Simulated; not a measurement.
## InSe: geometry relaxation (part 1 of 2)

InSe (C2/m, 4 atoms in the cell), computed with DFT PBEsol+D3(BJ), scalar-relativistic, plane waves, PAW, no spin polarisation.

The structure derives from an entry of the Crystallography Open Database. Figures and captions count atoms from 1; the log counts them from 0 in places.

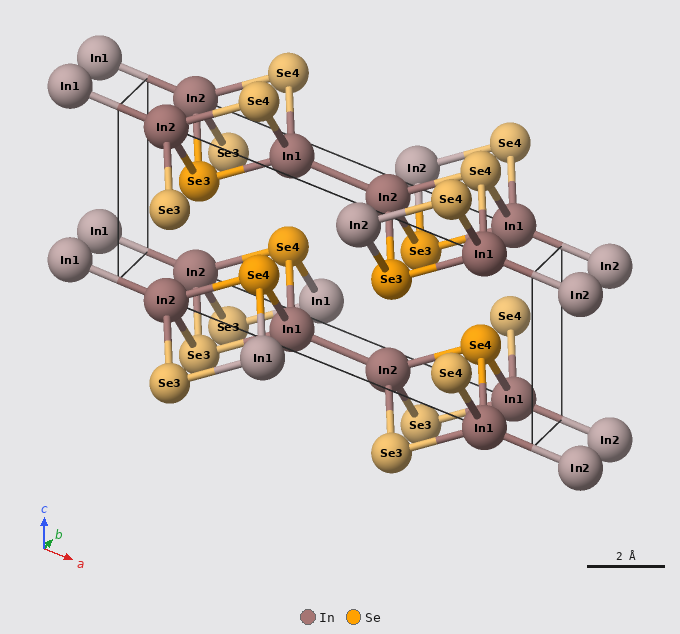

Fig. 1: The starting structure (ball-and-stick view of the cell 2 times as large as that of the calculation, set on its symmetry axes, seen slightly off an axis; neighbours outside the cell are drawn fainter; atoms are numbered from 1 in the order of the input). An atom can appear more than once, as a periodic image. Near neighbours in the periodic cell (some may lie outside the picture): In has 1 In at 2.74 Å and 3 Se at 2.58 to 2.78 Å; Se has 3 In at 2.58 to 2.78 Å.

**Summary**

```tsv
quantity	value
outcome	converged
space group (tolerance 0.01 Å)	C2/m (12)
electrons treated	58
free energy	−21902.4801 eV
Fermi energy	9.973 eV
gap on the k-point mesh	0.35 eV
pressure	0.07 GPa
final volume	95.12 Å³
largest force (length of the vector) at the end	0.033 eV/Å
final cell	a = 6.267 Å, b = 6.267 Å, c = 4.212 Å, α = 110.02°, β = 110.02°, γ = 38.09°
hardware	1 thread of Arm Neoverse V2, 24 GiB of memory available, shared host
wall time	92 s
peak memory	0.51 GiB
```

**The input**
```yaml
crystal:
  lattice:
    - [5.8679026766, -2.055, 0.0]
    - [5.8679026766, 2.055, 0.0]
    - [-1.5994156962, 0.0, 4.3236564064]
  atoms:
    - { symbol: In, position: [0.884, 0.884, 0.005] }
    - { symbol: In, position: [0.116, 0.116, 0.995] }
    - { symbol: Se, position: [0.66, 0.66, 0.642] }
    - { symbol: Se, position: [0.34, 0.34, 0.358] }
basis:
  ecutwfc: 420
kpoints:
  mp_grid: { grid: [6, 6, 6] }
hamiltonian:
  xc: pbesol
  dispersion: d3bj
scf:
  occupations: { method: gaussian, width: 0.1 }
output:
  forces: true
  stress: true
  eigenvalues: true
relax:
  adjacent_minimum: "off"
  f_tol: 0.05
  max_steps: 80
  cell: { stress_tol: 0.5 }
```

Command:
```bash
dft run input.yaml --threads 1 --pin off --max-ram 2560MiB --backend cpu --events-out ev --progress --plain --runs-dir out
```

**Log**
```
Engine: dft, aarch64-unknown-linux-gnu
Pseudopotentials: kind: paw
Pseudopotential: In, paw, valence charge 13, recommended cutoff 420 eV (normal), In.paw
Pseudopotential: Se, paw, valence charge 16, recommended cutoff 420 eV (normal), Se.paw
Functional definition: PBEsol
  exchange = pbesol_x
  correlation = pbesol_c
Crystal: 4 atoms, lattice volume = 104.274 Å³
Basis set: ecut = 420 eV, 2043 PW (Γ), exchange–correlation on 90×90×64 points (8 copies of the dense FFT grid, shifted against one another)
Bands: 35, of which v1, the nominal top of the filled ones, is band 29 counted from 1 (28 counted from 0)
Symmetry: 4 space group operations
Space group: C2/m (ITA 12), of the structure as read, at distance tolerance 4.7e-5 Å
k-points: 68 of 216
Non-local potential: In, projectors of the file, l = 0: 2, l = 1: 2, l = 2: 2, l = 3: 2
Non-local potential: Se, projectors of the file, l = 0: 2, l = 1: 2, l = 2: 3, l = 3: 1
PAW form: soft (Blöchl's): semilocal exchange-correlation on the pseudo side does not see the compensation charge
PAW frozen core: In, regenerated for the run's functional, and the local potential with it (the file was generated under x = pbe(κ = 0.804, μ = 0.2195149727645171), c = pbe(β = 0.06672455060314922))
PAW frozen core: Se, regenerated for the run's functional, and the local potential with it (the file was generated under x = pbe(κ = 0.804, μ = 0.2195149727645171), c = pbe(β = 0.06672455060314922))
PAW one-centre angular grid: In, 590 points (default); XC on 64 Gauss nodes
PAW one-centre angular grid: Se, 590 points (default); XC on 64 Gauss nodes
Initial density: superposition of atomic densities (neutral atoms: chi_scale 0, normalization atom), corrected by the library's trained network
Initial wavefunctions: pseudopotential atomic-orbital guess
Functional: x = pbesol(κ = 0.804, μ = 0.12345679012345678), c = pbesol(β = 0.046)
SCF iter   1: F=—  HF=-21902.315845 eV  |F-HF|=—  |Δ(HF+E_count)|=         —  Δρ=3.61e-3  dr2=1.85e-2  ethr=1.77e-3  ⟨swp⟩=6.8  Hψ=10148  notcnv=0
preconditioner: auto → Resta (q_TF=auto, 2.474 Å⁻¹)  ε∞=3.6  [insulator: Δε(μ)=1.030 eV  Ē_g=13.896 eV  σ=0.100 eV  W_gap=1.00  n_scr=32 (ndim 8)  ℏωp=22.4 eV  f_vac=0.015  D(μ)=0.00/eV (n_scr^D=0)  ε∞_Penn≈3.6]
SCF iter   2: F=—  HF=-21902.309001 eV  |F-HF|=—  |Δ(HF+E_count)|=   6.84e-3  Δρ=1.48e-3  dr2=2.61e-3  ethr=3.19e-5  ⟨swp⟩=2.8  Hψ=4822  notcnv=0
SCF iter   3: F=—  HF=-21902.308481 eV  |F-HF|=—  |Δ(HF+E_count)|=   5.20e-4  Δρ=4.19e-4  dr2=2.16e-4  ethr=4.49e-6  ⟨swp⟩=2.0  Hψ=3552  notcnv=0
SCF iter   4: F=—  HF=-21902.308506 eV  |F-HF|=—  |Δ(HF+E_count)|=   2.51e-5  Δρ=1.62e-4  dr2=2.96e-5  ethr=3.72e-7  ⟨swp⟩=2.0  Hψ=2714  notcnv=0
SCF iter   5: F=—  HF=-21902.308516 eV  |F-HF|=—  |Δ(HF+E_count)|=   9.89e-6  Δρ=2.95e-5  dr2=1.24e-6  ethr=5.11e-8  ⟨swp⟩=2.6  Hψ=3628  notcnv=0
SCF iter   6: F=-21902.308517 eV  HF=-21902.308517 eV  |F-HF|=3.25e-8  |Δ(HF+E_count)|=   8.10e-7  Δρ=7.86e-6  dr2=8.42e-8  ethr=1.72e-10  ⟨swp⟩=7.2  Hψ=11717  notcnv=0
SCF 1 converged in 6 iterations: F = -21902.308517 eV  dr2 = 8.42e-8
  greatest PAW one-centre occupation: 1.000 electrons in one spin orbital (limit 2), on the Se atom at site 3 (counted from 0), in its partial waves of l = 2
relax step   1: F+E_penalty+E_count = -21902.30851668 eV  Δ(F+E_penalty+E_count) = +0.000e0 eV  max|allowed force component| = 7.010e-1 eV/Å  Δτ_max = 0.0000 Å  P = -2.160 GPa  Ω = 104.274 Å³  (6 SCF iters, dr2 threshold 1.00e-7 eV, accepted)
Crystal: 4 atoms, lattice volume = 95.486 Å³
Basis set: ecut = 420 eV, 1869 PW (Γ), exchange–correlation on 90×90×64 points (8 copies of the dense FFT grid, shifted against one another)
Initial density: handed on by an earlier stage of this run
Initial wavefunctions: those handed on with the density
iter 1 solved again at ethr=2.66e-4 eV; its pass at ethr=3.10e-3 eV (dr2=1.54e-1 eV) is discarded
SCF iter   1: F=—  HF=-21902.394787 eV  |F-HF|=—  |Δ(HF+E_count)|=         —  Δρ=1.35e-2  dr2=1.55e-1  ethr=2.66e-4  ⟨swp⟩=1.0  Hψ=11995  notcnv=0
preconditioner: auto → Resta (q_TF=auto, 2.511 Å⁻¹)  ε∞=3.7  [insulator: Δε(μ)=0.169 eV  Ē_g=14.249 eV  σ=0.100 eV  W_gap=0.77  n_scr=32 (ndim 8)  ℏωp=23.4 eV  f_vac=0.003  D(μ)=0.10/eV (n_scr^D=0)  ε∞_Penn≈3.7]
SCF iter   2: F=—  HF=-21902.346281 eV  |F-HF|=—  |Δ(HF+E_count)|=   4.85e-2  Δρ=5.92e-3  dr2=2.27e-2  ethr=2.66e-4  ⟨swp⟩=2.5  Hψ=3890  notcnv=0
SCF iter   3: F=—  HF=-21902.339690 eV  |F-HF|=—  |Δ(HF+E_count)|=   6.59e-3  Δρ=1.32e-3  dr2=1.26e-3  ethr=3.92e-5  ⟨swp⟩=2.0  Hψ=4760  notcnv=0
SCF iter   4: F=—  HF=-21902.339957 eV  |F-HF|=—  |Δ(HF+E_count)|=   2.67e-4  Δρ=3.72e-4  dr2=1.28e-4  ethr=2.17e-6  ⟨swp⟩=2.0  Hψ=4352  notcnv=0
SCF iter   5: F=—  HF=-21902.339916 eV  |F-HF|=—  |Δ(HF+E_count)|=   4.12e-5  Δρ=1.15e-4  dr2=1.11e-5  ethr=2.21e-7  ⟨swp⟩=2.0  Hψ=4352  notcnv=0
SCF iter   6: F=—  HF=-21902.339918 eV  |F-HF|=—  |Δ(HF+E_count)|=   1.47e-6  Δρ=3.04e-5  dr2=1.11e-6  ethr=1.91e-8  ⟨swp⟩=2.0  Hψ=4352  notcnv=0
SCF iter   7: F=-21902.339918 eV  HF=-21902.339918 eV  |F-HF|=1.79e-8  |Δ(HF+E_count)|=   6.31e-7  Δρ=7.28e-6  dr2=4.21e-8  ethr=6.90e-10  ⟨swp⟩=5.9  Hψ=10044  notcnv=0
SCF 2 converged in 7 iterations: F = -21902.339918 eV  dr2 = 4.21e-8
relax step   2: F+E_penalty+E_count = -21902.33991818 eV  Δ(F+E_penalty+E_count) = -3.140e-2 eV  max|allowed force component| = 6.876e-1 eV/Å  Δτ_max = 0.1997 Å  P = +2.308 GPa  Ω = 95.486 Å³  energy of the carried Pulay correction = +1.856e-3 eV  (7 SCF iters, dr2 threshold 4.00e-7 eV, accepted)
Crystal: 4 atoms, lattice volume = 96.573 Å³
Basis set: ecut = 420 eV, 1891 PW (Γ), exchange–correlation on 90×90×64 points (8 copies of the dense FFT grid, shifted against one another)
iter 1 solved again at ethr=1.30e-4 eV; its pass at ethr=3.10e-3 eV (dr2=7.56e-2 eV) is discarded
SCF iter   1: F=—  HF=-21902.491988 eV  |F-HF|=—  |Δ(HF+E_count)|=         —  Δρ=8.81e-3  dr2=7.55e-2  ethr=1.30e-4  ⟨swp⟩=1.0  Hψ=13383  notcnv=0
preconditioner: auto → Resta (q_TF=auto, 2.506 Å⁻¹)  ε∞=3.7  [insulator: Δε(μ)=0.565 eV  Ē_g=14.067 eV  σ=0.100 eV  W_gap=1.00  n_scr=32 (ndim 8)  ℏωp=23.3 eV  f_vac=0.005  D(μ)=0.00/eV (n_scr^D=0)  ε∞_Penn≈3.7]
SCF iter   2: F=—  HF=-21902.469150 eV  |F-HF|=—  |Δ(HF+E_count)|=   2.28e-2  Δρ=3.64e-3  dr2=9.48e-3  ethr=1.30e-4  ⟨swp⟩=3.0  Hψ=4751  notcnv=0
SCF iter   3: F=—  HF=-21902.466683 eV  |F-HF|=—  |Δ(HF+E_count)|=   2.47e-3  Δρ=7.43e-4  dr2=4.33e-4  ethr=1.64e-5  ⟨swp⟩=2.0  Hψ=4744  notcnv=0
SCF iter   4: F=—  HF=-21902.466868 eV  |F-HF|=—  |Δ(HF+E_count)|=   1.85e-4  Δρ=1.55e-4  dr2=2.25e-5  ethr=7.46e-7  ⟨swp⟩=2.0  Hψ=4080  notcnv=0
SCF iter   5: F=—  HF=-21902.466868 eV  |F-HF|=—  |Δ(HF+E_count)|=   3.33e-7  Δρ=2.97e-5  dr2=1.19e-6  ethr=3.88e-8  ⟨swp⟩=2.0  Hψ=3672  notcnv=0
SCF iter   6: F=-21902.466868 eV  HF=-21902.466869 eV  |F-HF|=2.45e-7  |Δ(HF+E_count)|=   5.75e-7  Δρ=1.13e-5  dr2=1.67e-7  ethr=6.90e-10  ⟨swp⟩=7.0  Hψ=11410  notcnv=0
SCF 3 converged in 6 iterations: F = -21902.466868 eV  dr2 = 1.67e-7
relax step   3: F+E_penalty+E_count = -21902.46686844 eV  Δ(F+E_penalty+E_count) = -1.270e-1 eV  max|allowed force component| = 1.516e-1 eV/Å  Δτ_max = 0.1213 Å  P = -0.123 GPa  Ω = 96.573 Å³  energy of the carried Pulay correction = +1.611e-3 eV  (6 SCF iters, dr2 threshold 4.00e-7 eV, accepted)
Crystal: 4 atoms, lattice volume = 96.940 Å³
Basis set: ecut = 420 eV, 1901 PW (Γ), exchange–correlation on 90×90×64 points (8 copies of the dense FFT grid, shifted against one another)
iter 1 solved again at ethr=2.39e-6 eV; its pass at ethr=3.10e-3 eV (dr2=1.39e-3 eV) is discarded
SCF iter   1: F=—  HF=-21902.475777 eV  |F-HF|=—  |Δ(HF+E_count)|=         —  Δρ=1.21e-3  dr2=1.30e-3  ethr=2.39e-6  ⟨swp⟩=2.2  Hψ=12911  notcnv=0
preconditioner: auto → Resta (q_TF=auto, 2.504 Å⁻¹)  ε∞=3.7  [insulator: Δε(μ)=0.577 eV  Ē_g=14.084 eV  σ=0.100 eV  W_gap=1.00  n_scr=32 (ndim 8)  ℏωp=23.2 eV  f_vac=0.005  D(μ)=0.00/eV (n_scr^D=0)  ε∞_Penn≈3.7]
SCF iter   2: F=—  HF=-21902.475379 eV  |F-HF|=—  |Δ(HF+E_count)|=   3.98e-4  Δρ=5.79e-4  dr2=2.84e-4  ethr=2.25e-6  ⟨swp⟩=2.0  Hψ=2765  notcnv=0
SCF iter   3: F=—  HF=-21902.475313 eV  |F-HF|=—  |Δ(HF+E_count)|=   6.56e-5  Δρ=1.17e-4  dr2=1.30e-5  ethr=4.90e-7  ⟨swp⟩=2.0  Hψ=4312  notcnv=0
SCF iter   4: F=—  HF=-21902.475316 eV  |F-HF|=—  |Δ(HF+E_count)|=   2.39e-6  Δρ=3.70e-5  dr2=1.83e-6  ethr=2.25e-8  ⟨swp⟩=2.0  Hψ=4352  notcnv=0
SCF iter   5: F=-21902.475314 eV  HF=-21902.475314 eV  |F-HF|=4.73e-8  |Δ(HF+E_count)|=   1.19e-6  Δρ=1.22e-5  dr2=1.77e-7  ethr=6.90e-10  ⟨swp⟩=7.0  Hψ=12712  notcnv=0
SCF 4 converged in 5 iterations: F = -21902.475314 eV  dr2 = 1.77e-7
relax step   4: F+E_penalty+E_count = -21902.47531429 eV  Δ(F+E_penalty+E_count) = -8.446e-3 eV  max|allowed force component| = 3.114e-2 eV/Å  Δτ_max = 0.0168 Å  P = -0.248 GPa  Ω = 96.940 Å³  energy of the carried Pulay correction = +1.530e-3 eV  (5 SCF iters, dr2 threshold 4.00e-7 eV, accepted)
Crystal: 4 atoms, lattice volume = 96.372 Å³
iter 1 solved again at ethr=4.24e-6 eV; its pass at ethr=3.10e-3 eV (dr2=2.46e-3 eV) is discarded
SCF iter   1: F=—  HF=-21902.479367 eV  |F-HF|=—  |Δ(HF+E_count)|=         —  Δρ=1.85e-3  dr2=2.38e-3  ethr=4.24e-6  ⟨swp⟩=2.0  Hψ=13119  notcnv=0
preconditioner: auto → Resta (q_TF=auto, 2.507 Å⁻¹)  ε∞=3.7  [insulator: Δε(μ)=0.510 eV  Ē_g=14.105 eV  σ=0.100 eV  W_gap=1.00  n_scr=32 (ndim 8)  ℏωp=23.3 eV  f_vac=0.004  D(μ)=0.00/eV (n_scr^D=0)  ε∞_Penn≈3.7]
SCF iter   2: F=—  HF=-21902.478582 eV  |F-HF|=—  |Δ(HF+E_count)|=   7.85e-4  Δρ=7.45e-4  dr2=3.24e-4  ethr=4.11e-6  ⟨swp⟩=2.0  Hψ=3216  notcnv=0
SCF iter   3: F=—  HF=-21902.478523 eV  |F-HF|=—  |Δ(HF+E_count)|=   5.90e-5  Δρ=1.67e-4  dr2=2.19e-5  ethr=5.58e-7  ⟨swp⟩=2.0  Hψ=3672  notcnv=0
SCF iter   4: F=—  HF=-21902.478526 eV  |F-HF|=—  |Δ(HF+E_count)|=   2.46e-6  Δρ=3.08e-5  dr2=1.56e-6  ethr=3.78e-8  ⟨swp⟩=2.9  Hψ=3670  notcnv=0
SCF iter   5: F=-21902.478525 eV  HF=-21902.478525 eV  |F-HF|=1.34e-7  |Δ(HF+E_count)|=   2.87e-7  Δρ=9.53e-6  dr2=1.55e-7  ethr=6.90e-10  ⟨swp⟩=7.0  Hψ=12638  notcnv=0
SCF 5 converged in 5 iterations: F = -21902.478525 eV  dr2 = 1.55e-7
relax step   5: F+E_penalty+E_count = -21902.47852511 eV  Δ(F+E_penalty+E_count) = -3.211e-3 eV  max|allowed force component| = 3.713e-2 eV/Å  Δτ_max = 0.0280 Å  P = -0.116 GPa  Ω = 96.372 Å³  energy of the carried Pulay correction = +1.656e-3 eV  (5 SCF iters, dr2 threshold 4.00e-7 eV, accepted)
Crystal: 4 atoms, lattice volume = 95.124 Å³
iter 1 solved again at ethr=2.86e-5 eV; its pass at ethr=3.10e-3 eV (dr2=1.66e-2 eV) is discarded
SCF iter   1: F=—  HF=-21902.487400 eV  |F-HF|=—  |Δ(HF+E_count)|=         —  Δρ=4.75e-3  dr2=1.67e-2  ethr=2.86e-5  ⟨swp⟩=2.0  Hψ=14018  notcnv=0
preconditioner: auto → Resta (q_TF=auto, 2.512 Å⁻¹)  ε∞=3.8  [insulator: Δε(μ)=0.356 eV  Ē_g=14.140 eV  σ=0.100 eV  W_gap=0.99  n_scr=32 (ndim 8)  ℏωp=23.5 eV  f_vac=0.004  D(μ)=0.01/eV (n_scr^D=0)  ε∞_Penn≈3.8]
SCF iter   2: F=—  HF=-21902.481960 eV  |F-HF|=—  |Δ(HF+E_count)|=   5.44e-3  Δρ=1.88e-3  dr2=2.12e-3  ethr=2.86e-5  ⟨swp⟩=2.2  Hψ=3492  notcnv=0
SCF iter   3: F=—  HF=-21902.481473 eV  |F-HF|=—  |Δ(HF+E_count)|=   4.87e-4  Δρ=4.28e-4  dr2=1.18e-4  ethr=3.65e-6  ⟨swp⟩=2.0  Hψ=3672  notcnv=0
SCF iter   4: F=—  HF=-21902.481504 eV  |F-HF|=—  |Δ(HF+E_count)|=   3.11e-5  Δρ=7.45e-5  dr2=5.93e-6  ethr=2.03e-7  ⟨swp⟩=2.0  Hψ=4352  notcnv=0
SCF iter   5: F=—  HF=-21902.481496 eV  |F-HF|=—  |Δ(HF+E_count)|=   8.00e-6  Δρ=3.17e-5  dr2=9.92e-7  ethr=1.02e-8  ⟨swp⟩=2.0  Hψ=4352  notcnv=0
SCF iter   6: F=—  HF=-21902.481497 eV  |F-HF|=—  |Δ(HF+E_count)|=   7.07e-7  Δρ=8.26e-6  dr2=8.36e-8  ethr=1.71e-9  ⟨swp⟩=2.0  Hψ=4273  notcnv=0
SCF iter   7: F=—  HF=-21902.481497 eV  |F-HF|=—  |Δ(HF+E_count)|=   4.08e-8  Δρ=2.48e-6  dr2=6.97e-9  ethr=1.44e-10  ⟨swp⟩=2.0  Hψ=3427  notcnv=0
SCF iter   8: F=-21902.481497 eV  HF=-21902.481497 eV  |F-HF|=5.46e-11  |Δ(HF+E_count)|=   2.61e-9  Δρ=5.90e-7  dr2=4.01e-10  ethr=6.90e-12  ⟨swp⟩=5.0  Hψ=9035  notcnv=0
SCF 6 converged in 8 iterations: F = -21902.481497 eV  dr2 = 4.01e-10
relax step   6: F+E_penalty+E_count = -21902.48149670 eV  Δ(F+E_penalty+E_count) = -2.972e-3 eV  max|allowed force component| = 3.173e-2 eV/Å  Δτ_max = 0.0682 Å  P = +0.074 GPa  Ω = 95.124 Å³  energy of the carried Pulay correction = +1.938e-3 eV  (8 SCF iters, accepted)
Basis set: ecut = 420 eV, 1869 PW (Γ), exchange–correlation on 90×90×60 points (8 copies of the dense FFT grid, shifted against one another)
Initial wavefunctions: pseudopotential atomic-orbital guess (no wavefunctions were taken with the density)
iter 1 solved again at ethr=2.77e-7 eV; its pass at ethr=3.10e-3 eV (dr2=1.61e-4 eV) is discarded
SCF iter   1: F=—  HF=-21902.480048 eV  |F-HF|=—  |Δ(HF+E_count)|=         —  Δρ=1.61e-4  dr2=2.54e-6  ethr=2.77e-7  ⟨swp⟩=2.0  Hψ=14512  notcnv=0
preconditioner: auto → Resta (q_TF=auto, 2.512 Å⁻¹)  ε∞=3.8  [insulator: Δε(μ)=0.349 eV  Ē_g=14.134 eV  σ=0.100 eV  W_gap=0.99  n_scr=32 (ndim 8)  ℏωp=23.5 eV  f_vac=0.004  D(μ)=0.01/eV (n_scr^D=0)  ε∞_Penn≈3.8]
SCF iter   2: F=—  HF=-21902.480069 eV  |F-HF|=—  |Δ(HF+E_count)|=   2.11e-5  Δρ=8.15e-5  dr2=6.51e-7  ethr=4.37e-9  ⟨swp⟩=2.1  Hψ=4029  notcnv=0
SCF iter   3: F=—  HF=-21902.480078 eV  |F-HF|=—  |Δ(HF+E_count)|=   8.59e-6  Δρ=1.71e-5  dr2=4.67e-8  ethr=1.12e-9  ⟨swp⟩=2.6  Hψ=3703  notcnv=0
SCF iter   4: F=-21902.480078 eV  HF=-21902.480078 eV  |F-HF|=2.66e-9  |Δ(HF+E_count)|=   3.18e-7  Δρ=1.37e-6  dr2=1.59e-9  ethr=6.90e-12  ⟨swp⟩=3.4  Hψ=10203  notcnv=0
SCF 7 converged in 4 iterations: F = -21902.480078 eV  dr2 = 1.59e-9
relax step   7: F+E_penalty+E_count = -21902.48007814 eV  Δ(F+E_penalty+E_count) = +1.419e-3 eV  max|allowed force component| = 3.167e-2 eV/Å  Δτ_max = 0.0000 Å  P = +0.067 GPa  Ω = 95.124 Å³  stress off target by 2.24e-1 GPa  SCF on the basis re-selected at this cell (its energy is not comparable with the rows above)  (4 SCF iters)
```
